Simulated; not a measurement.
Ti: single-point calculation

The run: single-point calculation of Ti (8 atoms in the cell). Method and program: DFT, LDA, plane waves, PAW, no spin polarisation.

The structure derives from a Materials Project entry. Figures and captions count atoms from 1; the log counts them from 0 in places.

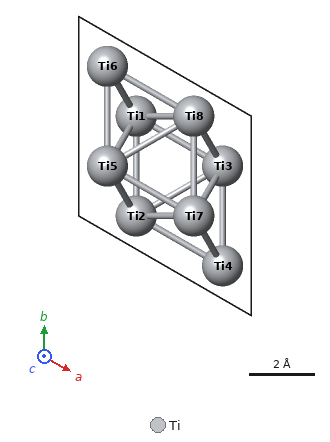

**Figure 1.** The input geometry (ball-and-stick view of the cell of the calculation, along the c axis; atoms are numbered from 1 in the order of the input). An atom can appear more than once, as a periodic image. Near neighbours in the periodic cell (some may lie outside the picture): Ti has 12 Ti at 2.86 to 3.08 Å.

Key numbers:

| quantity | value |
| --- | --- |
| outcome | converged |
| space group (tolerance 0.01 Å) | P6₃/mmc (194) |
| electrons treated | 96 |
| free energy | −19601.4181 eV |
| Fermi energy | 12.209 eV |
| gap on the k-point mesh | none (metallic) |
| pressure | −12.92 GPa |
| largest force (length of the vector) | under 0.001 eV/Å |
| hardware | 8 threads of Intel Xeon @ 2.50GHz (Skylake/Cascade Lake), 32 GiB of memory available, shared host |
| wall time | 3 s (CPU time 21 s) |
| peak memory | 0.86 GiB |

Remarks:

Settings chosen away from the usual ones: hamiltonian.xc set to lda (from pbe); basis.ecutwfc removed. The cell is under a tension of 12.9 GPa at this level, so it is not at its equilibrium volume.

Input:
```yaml
crystal:
  lattice:
    - [6.1603215152, 0.0, 0.0]
    - [-3.0801607576, 5.3349949276, 0.0]
    - [0.0, 0.0, 4.4744819646]
  atoms:
    - { symbol: Ti, position: [0.3333333333, 0.6666666667, 0.25] }
    - { symbol: Ti, position: [0.3333333333, 0.1666666667, 0.25] }
    - { symbol: Ti, position: [0.8333333333, 0.6666666667, 0.25] }
    - { symbol: Ti, position: [0.8333333333, 0.1666666667, 0.25] }
    - { symbol: Ti, position: [0.1666666667, 0.3333333333, 0.75] }
    - { symbol: Ti, position: [0.1666666667, 0.8333333333, 0.75] }
    - { symbol: Ti, position: [0.6666666667, 0.3333333333, 0.75] }
    - { symbol: Ti, position: [0.6666666667, 0.8333333333, 0.75] }
kpoints:
  mp_grid: { grid: [6, 6, 8] }
hamiltonian:
  xc: lda
scf:
  occupations: { method: gaussian, width: 0.1 }
output:
  forces: true
  eigenvalues: true
  stress: true
```

Command:
```bash
dft run input.yaml --threads 8 --pin off --max-ram 28672MiB --backend cpu --events-out ev --progress --plain --runs-dir out
```

Output:
```
Engine: dft, x86_64-unknown-linux-gnu
Pseudopotentials: kind: paw
Pseudopotential: Ti, paw, valence charge 12, recommended cutoff 420 eV (normal), Ti.paw
Functional definition: SPW92
  exchange = slater_x
  correlation = pw_c
Crystal: 8 atoms, lattice volume = 147.055 Å³
Basis set: ecut = 420 eV, 2889 PW (Γ)
Bands: 58, of which v1, the nominal top of the filled ones, is band 48 counted from 1 (47 counted from 0)
Symmetry: 96 space group operations
Space group: P63/mmc (ITA 194), of the structure as read, at distance tolerance 5.3e-5 Å
k-points: 35 of 288
Non-local potential: Ti, projectors of the file, l = 0: 3, l = 1: 2, l = 2: 3, l = 3: 1
PAW form: soft (Blöchl's): semilocal exchange-correlation on the pseudo side does not see the compensation charge
PAW frozen core: Ti, regenerated for the run's functional, and the local potential with it (the file was generated under x = pbe(κ = 0.804, μ = 0.2195149727645171), c = pbe(β = 0.06672455060314922))
PAW one-centre angular grid: Ti, 590 points (default); XC on 64 Gauss nodes
Initial density: superposition of atomic densities (neutral atoms: chi_scale 0, normalization atom), corrected by the library's trained network
Initial wavefunctions: pseudopotential atomic-orbital guess
Functional: x = slater, c = lda
SCF iter   1: F=—  HF=-19601.433638 eV  |F-HF|=—  |Δ(HF+E_count)|=         —  Δρ=7.79e-3  dr2=4.20e-2  ethr=1.77e-3  ⟨swp⟩=6.0  Hψ=7745  notcnv=0
preconditioner: auto → Kerker (q_TF=auto, 2.541 Å⁻¹)  [metal: Δε(μ)=0.014 eV  Ē_g=2.264 eV  σ=0.100 eV  W_gap=0.08  n_scr=44 (ndim 8)  ℏωp=17.3 eV  f_vac=0.000  D(μ)=9.91/eV (n_scr^D=118)]
SCF iter   2: F=—  HF=-19601.419789 eV  |F-HF|=—  |Δ(HF+E_count)|=   1.38e-2  Δρ=3.63e-3  dr2=9.41e-3  ethr=4.38e-5  ⟨swp⟩=2.4  Hψ=3423  notcnv=0  defer=10
SCF iter   3: F=—  HF=-19601.418091 eV  |F-HF|=—  |Δ(HF+E_count)|=   1.70e-3  Δρ=5.82e-4  dr2=3.23e-4  ethr=9.80e-6  ⟨swp⟩=3.0  Hψ=3927  notcnv=0  defer=10
SCF iter   4: F=—  HF=-19601.418110 eV  |F-HF|=—  |Δ(HF+E_count)|=   1.93e-5  Δρ=2.01e-4  dr2=3.37e-5  ethr=3.36e-7  ⟨swp⟩=2.9  Hψ=3853  notcnv=0  defer=10
SCF iter   5: F=—  HF=-19601.418074 eV  |F-HF|=—  |Δ(HF+E_count)|=   3.62e-5  Δρ=3.63e-5  dr2=2.04e-6  ethr=3.51e-8  ⟨swp⟩=3.0  Hψ=3956  notcnv=0  defer=10
SCF iter   6: F=-19601.418073 eV  HF=-19601.418073 eV  |F-HF|=1.73e-8  |Δ(HF+E_count)|=   5.73e-7  Δρ=8.07e-6  dr2=6.64e-8  ethr=1.04e-10  ⟨swp⟩=7.3  Hψ=9005  notcnv=0
SCF 1 converged in 6 iterations: F = -19601.418073 eV  dr2 = 6.64e-8
  greatest PAW one-centre occupation: 0.999 electrons in one spin orbital (limit 2), on the Ti atom at site 7 (counted from 0), in its partial waves of l = 0
SCF converged after 6 iterations
Free energy (F): -19601.418073 eV
Harris-Foulkes:  -19601.418073 eV  (|F-HF|=1.73e-8)
Internal energy: -19601.364203 eV  (E = F + TS)
E sigma→0 (E₀):  -19601.391138 eV
Entropy (-TS):   -0.053871 eV (-6.734 meV/atom)
Fermi energy:    12.208502 eV
--- Per-component energies (eV) ---
  E_band       = -1357.018930
  E_kinetic    = 2165.741072
  E_local      = -6811.270900  (includes V_loc(G=0)·N_el)
  E_nonlocal   = 96.354816
  E_hartree    = 2764.121534
  E_xc         = -767.528943
  E_vxc        = -965.563594  (∫ρ·V_xc dr)
  E_paw        = -7990.139441  (= ΣΔE_a)
  E_vpaw       = -1370.525281  (= ΣTr[D̂ρ^β])
  E_aug_tail   = 0.000832  (compensation charges beyond the density's cutoff)
  E_ewald      = -9061.250776
  E_core_change = 2.607603  (= ΣΔE_core)
  E_smearing   = -0.053871  (= −TS)
  E_closure    = -0.000000  (closes the sum)
  Σ components = -19601.418073   (vs F -19601.418073, Δ=0.00e0)
--- Forces (eV/Å), atoms counted from 1 ---
  atom   1  Ti     0.00000000     0.00000000     0.00000000
  atom   2  Ti     0.00000000     0.00000000     0.00000000
  atom   3  Ti     0.00000000     0.00000000     0.00000000
  atom   4  Ti    -0.00000000     0.00000000     0.00000000
  atom   5  Ti     0.00000000    -0.00000000    -0.00000000
  atom   6  Ti     0.00000000    -0.00000000    -0.00000000
  atom   7  Ti     0.00000000    -0.00000000    -0.00000000
  atom   8  Ti     0.00000000    -0.00000000    -0.00000000
  max |Σ_I F_I| component: 4.97e-17 eV/Å
--- Stress (GPa, compression-positive) ---
      -15.077094      -0.000000       0.000000
       -0.000000     -15.077094      -0.000000
        0.000000      -0.000000      -8.595181
  P = ⅓ Tr σ = -12.9165 GPa (-129.165 kbar)
--- Band table (eV; the first three rows and the last of 35) ---
  k-point 0: bands = ["-44.1617", "-44.0679", "-44.0679", "-44.0679", "-44.0171", "-44.0171", "-44.0171", "-44.0069", "-21.0709", "-20.8174", "-20.8174", "-20.8174", "-20.7924", "-20.7924", "-20.7924", "-20.6756", "-20.6756", "-20.6756", "-20.6237", "-20.6237", "-20.6237", "-20.5608", "-20.5608", "-20.5608", "-20.5119", "-20.5119", "-20.4075", "-20.4075", "-20.4075", "-20.3772", "-20.3772", "-20.3590", "6.2194", "9.7055", "9.8477", "9.8477", "9.8477", "10.1457", "10.1457", "10.1457", "10.6005", "10.6005", "10.6005", "11.3112", "11.3112", "11.3112", "12.2547", "12.2547", "12.2547", "12.8072", "12.8072", "13.0621", "13.0621", "13.0621", "13.2956", "13.2956", "13.4076", "13.4076"]
  k-point 1: bands = ["-44.1559", "-44.0659", "-44.0659", "-44.0659", "-44.0190", "-44.0190", "-44.0190", "-44.0129", "-21.0450", "-20.8840", "-20.8840", "-20.8840", "-20.7283", "-20.7283", "-20.7283", "-20.7112", "-20.7112", "-20.7112", "-20.6156", "-20.6156", "-20.6156", "-20.5219", "-20.5219", "-20.5219", "-20.5068", "-20.5068", "-20.4159", "-20.4159", "-20.4159", "-20.3873", "-20.3823", "-20.3823", "6.3614", "9.6694", "9.7598", "9.7598", "9.7598", "10.1754", "10.1754", "10.1754", "10.8263", "10.8263", "10.8263", "11.2170", "11.2170", "11.2170", "12.3422", "12.3422", "12.3422", "12.6625", "12.6625", "13.2334", "13.2334", "13.2334", "13.2950", "13.2950", "13.4185", "13.4355"]
  k-point 2: bands = ["-44.1393", "-44.0604", "-44.0604", "-44.0604", "-44.0298", "-44.0245", "-44.0245", "-44.0245", "-20.9707", "-20.9359", "-20.9359", "-20.9359", "-20.8130", "-20.8130", "-20.8130", "-20.6180", "-20.6180", "-20.6180", "-20.5925", "-20.5925", "-20.5925", "-20.4923", "-20.4923", "-20.4768", "-20.4768", "-20.4768", "-20.4675", "-20.4396", "-20.4396", "-20.4396", "-20.3970", "-20.3970", "6.7747", "9.4760", "9.6694", "9.6694", "9.6694", "10.1784", "10.1784", "10.1784", "11.1337", "11.1337", "11.1337", "11.2879", "11.2879", "11.2879", "12.5082", "12.5082", "12.6004", "12.6004", "12.6004", "12.8336", "13.0388", "13.0388", "13.2103", "13.2861", "13.2861", "13.2861"]
  k-point 34: bands = ["-44.0583", "-44.0583", "-44.0583", "-44.0583", "-44.0583", "-44.0583", "-44.0371", "-44.0371", "-20.8992", "-20.8992", "-20.8379", "-20.8379", "-20.8379", "-20.8379", "-20.8379", "-20.8379", "-20.6545", "-20.6545", "-20.5248", "-20.5248", "-20.5248", "-20.5248", "-20.5248", "-20.5248", "-20.4544", "-20.4544", "-20.4544", "-20.4544", "-20.4544", "-20.4544", "-20.4255", "-20.4255", "9.5480", "9.5480", "9.5480", "9.5480", "9.5480", "9.5480", "10.9965", "10.9965", "11.1762", "11.1762", "11.6365", "11.6365", "11.6365", "11.6365", "11.6365", "11.6365", "11.9839", "11.9839", "12.4763", "12.4763", "12.4763", "12.4763", "12.4763", "12.4763", "13.3185", "13.3185"]
```

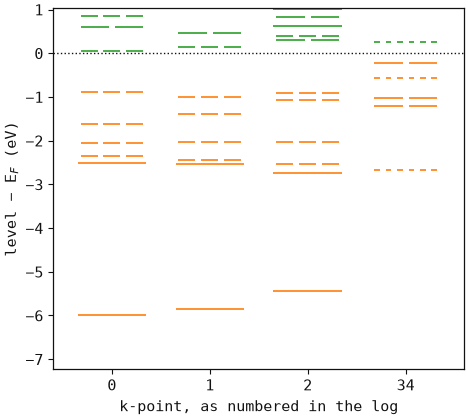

**Figure 2.** Kohn–Sham levels near the Fermi level (dotted) at the few k-points that the log prints; levels within 0.02 eV of each other stand side by side. The system is metallic on the full mesh.
